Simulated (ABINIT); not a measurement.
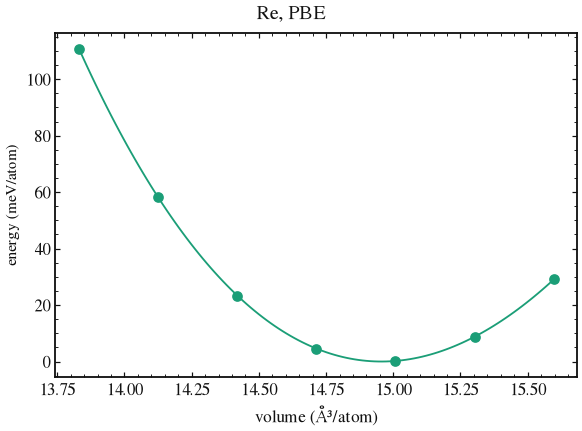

The figure shows the energy against volume for Re, space group P6_3/mmc (No. 194).

Starting cell:
```cif
data_structure
_symmetry_space_group_name_H-M 'P 1'
_symmetry_Int_Tables_number 1
_cell_length_a 2.7608
_cell_length_b 2.7608
_cell_length_c 4.4582
_cell_angle_alpha 90.000
_cell_angle_beta 90.000
_cell_angle_gamma 120.000
_cell_volume 29.43
loop_
_atom_site_label
_atom_site_type_symbol
_atom_site_fract_x
_atom_site_fract_y
_atom_site_fract_z
_atom_site_occupancy
Re1 Re 0.66667 0.33333 0.75000 1
Re2 Re 0.33333 0.66667 0.25000 1
```

Calculation (ABINIT 10.8.3): plane-wave DFT, no spin polarisation; energies at scaled volumes of the given cell, shape and fractions fixed, counted from the fit's minimum, third-order Birch-Murnaghan fit. Level: PBE.

```
         setting                     value
          k mesh                   11×11×6
     occupations               Fermi–Dirac
  smearing width                   0.05 eV
      potentials          JTH PAW PBE v2.0
     wave cutoff                  598.7 eV
program settings  ecut fine grid 1197.3 eV
```

This calculation gives: equilibrium volume 14.96 Å³/atom and bulk modulus 365 GPa.

Now the level changes from PBE to PBEsol. The second calculation uses wave cutoff 326.5366 eV. How do these quantities change?

The equilibrium volume falls from 14.96 to 14.55 Å³/atom (−2.7 %) and the bulk modulus rises from 365 to 378 GPa (+3.6 %).

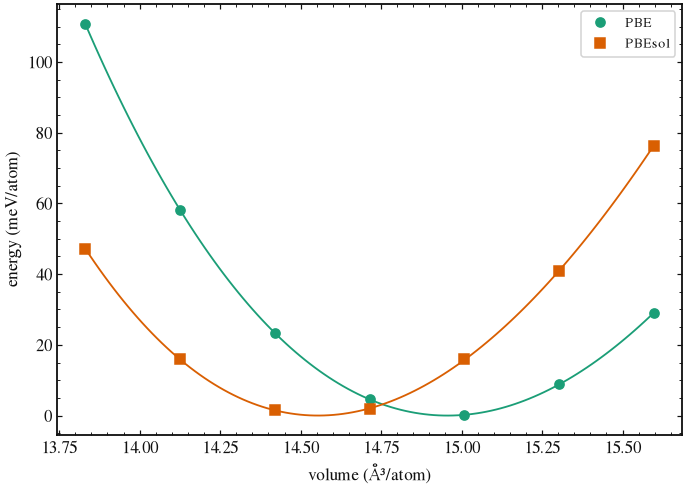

The two results together.

For PBE, limits of the calculation: pressures at fixed basis lie under the slope of the energies; shape and atomic fractions are frozen while scaling, which makes layered, chain and framework solids too stiff.

For PBEsol, limits of the calculation: pressures at fixed basis lie under the slope of the energies; the cutoff is too low for a sound stress, which is left out; shape and atomic fractions are frozen while scaling, which makes layered, chain and framework solids too stiff.

V0 and the bulk modulus come from third-order Birch–Murnaghan fits.

Wall time of the runs with 2 atoms in the input: PBEsol equation of state, 2 min; PBE equation of state, 3.4 min. They ran on one thread of Arm Neoverse V1. Launch command: `abinit run.abi > log 2>&1`. This isn't a like-for-like benchmark. The hosts were shared, so the times are rough.
